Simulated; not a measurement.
**Single-point calculation, with input and output: C₂H₅S (charge −1)**

C₂H₅S, charge −1, computed with RKS PBE0-D4/def2-TZVPPD.

The geometry comes from this level: PBE0-D4/def2-TZVPD.

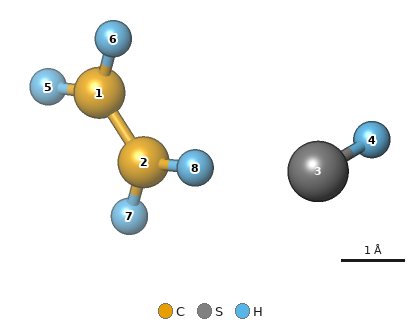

The input geometry (ball-and-stick view, seen at an oblique angle; atoms are numbered from 1 in the order of the input).

## The input
```yaml
crystal:
  periodic: [false, false, false]
  atoms:
    - {symbol: C, position_ang: [1.289351, 0.399119, 0.697509]}
    - {symbol: C, position_ang: [0.717896, -0.065937, -0.404360]}
    - {symbol: S, position_ang: [-2.976730, 0.196096, -0.816687]}
    - {symbol: H, position_ang: [-3.166111, -0.966819, -0.166420]}
    - {symbol: H, position_ang: [2.361774, 0.340106, 0.868520]}
    - {symbol: H, position_ang: [0.692116, 0.862232, 1.477611]}
    - {symbol: H, position_ang: [1.319718, -0.529181, -1.183650]}
    - {symbol: H, position_ang: [-0.363295, -0.004744, -0.570251]}
basis:
  gaussian: {orbitals: "def2-TZVPPD.json"}
total_charge: -1
hamiltonian: {xc: pbe0, dispersion: d4}
output: {orbitals: {seedname: orbitals}}
```

Run on 2 threads of Arm Neoverse V1, 23 GiB of memory available, shared host.

Launch command:
```bash
dft run in.yaml --threads 2 --pin off --events-out ev --progress --plain --max-ram 4352MiB
```

## What the program printed
```
Functional definition: PBE0
  name "PBE0"
  cite "Adamo & Barone, J. Chem. Phys. 110, 6158 (1999) doi:10.1063/1.478522"
  cite "Perdew, Burke & Ernzerhof, Phys. Rev. Lett. 77, 3865 (1996) doi:10.1103/PhysRevLett.77.3865"
  parent pbe
  parameter a = 0.25
  parameter kappa = 0.804
  parameter beta = 0.06672455060314922
  exchange = (1 - a)*pbe_x(kappa = kappa, mu = beta*pi^2/3) + a*exact_x
  correlation = pbe_c(beta = beta)
999 factors; their error is unknown
mean field evaluation 1: about -12983.6310 eV, gradient 2.8e1 eV
mean field evaluation 2: about -12983.3426 eV, gradient 3.0e1 eV
mean field evaluation 4: about -12985.7073 eV, gradient 1.3e0 eV
mean field evaluation 8: about -12985.7310 eV, gradient 4.8e-1 eV
mean field evaluation 16: about -12985.7313 eV, gradient 2.4e-5 eV
mean field -12985.73133017 eV, -477.2168243390 hartree, gradient 2.4e-5 eV, S^2 0.000000; 0 other end points of the search recorded, 0 dependent functions left out
reference -12985.73137207 eV, -477.2168258786 hartree; 17, 17 occupied and 193, 193 virtual orbitals, 999 factors
Total energy: -12985.82200617 eV, -477.2201566206 hartree
```

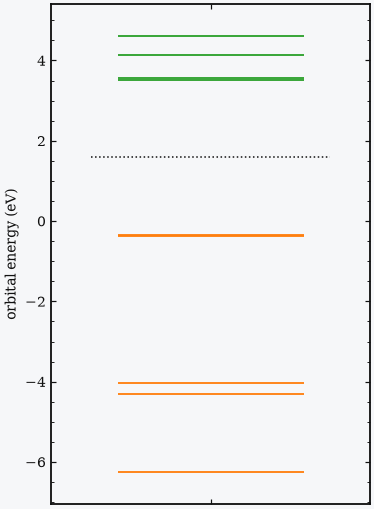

Orbital energies near the frontier; the dotted line parts filled from empty levels, and levels within 0.02 eV of each other stand side by side. Highest filled −0.34 eV, lowest empty 3.51 eV, 3.85 eV apart.

## Summary

| quantity | value |
| --- | --- |
| outcome | converged |
| total energy | −12985.8220 eV |
| mean-field energy | −12985.7314 eV |
| dispersion energy | −0.0906 eV |
| SCF solution under orbital rotations | stable |
| HOMO | −0.34 eV |
| LUMO | 3.51 eV |
| wall time | 3.5 s (CPU time 6.7 s) |
| peak memory | 0.4 GiB |
